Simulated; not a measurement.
# FeNi₃: electron bands by spin

Awaruite (FeNi₃) in the cubic space group Pm3̄m, with a = 3.545 Å. A PBE calculation by the program (a plane-wave cutoff of 420 eV and 10 × 10 × 10 k-points). The cell of 4 atoms carries a moment of 4.80 μB. Zero is the Fermi level, the same for both spins.

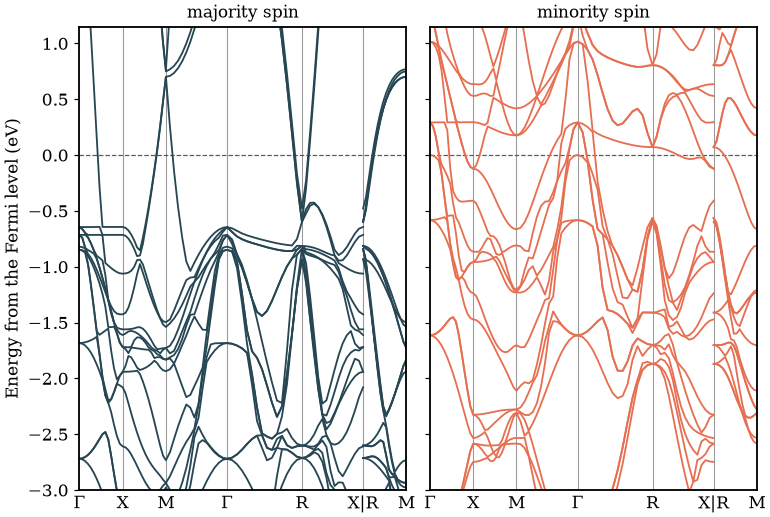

Four majority bands cross the Fermi level. Five minority bands cross the Fermi level. The bands are those of this one magnetic state; whether another order of the moments lies lower isn't tested here.

Cost of the run (SCF, bands and DOS, PBE, spin-polarised, FeNi3, 4 atoms, k-mesh 10×10×10, cutoff 420 eV, dense mesh 18×18×18): 77 s of wall time on 2 threads of Arm Neoverse V1, shared host.
